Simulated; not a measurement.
# How LiF expands on heating

Griceite (LiF) in the cubic space group Fm3̄m; a = 3.909 Å. Computed with LDA phonons in the quasi-harmonic approximation.

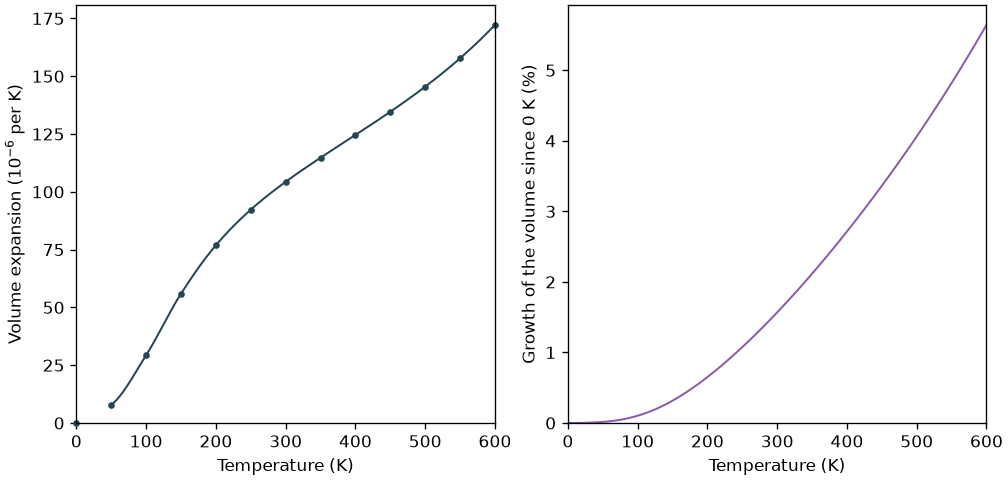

At 300 K the volume grows by 104.3 × 10⁻⁶ per kelvin, which is 34.8 × 10⁻⁶ for a length. From 0 to 600 K the volume grows by 5.64 % in all. These are quasi-harmonic values: phonons at several volumes, no other anharmonic effects.

Measured cost of this study's runs, whether or not they are used above (unnamed code, LDA, LiF, 2 atoms), all on 4 threads of Arm Neoverse V2, shared host:

| run | k-mesh | cutoff | q-mesh | runs | wall time |
| --- | --- | --- | --- | --- | --- |
| SCF | 8×8×8 | 420 eV | – | 1 | 0.2 s |
| cell relaxation | 10×10×10 | 420 eV | – | 2 | 0.46 to 1.9 s each |
| cell relaxation | 12×12×12 | 420 eV | – | 1 | 0.53 s |
| DFPT phonons and thermal expansion | 12×12×12 | 487.2 eV | 2×2×2 | 1 | 61 s |
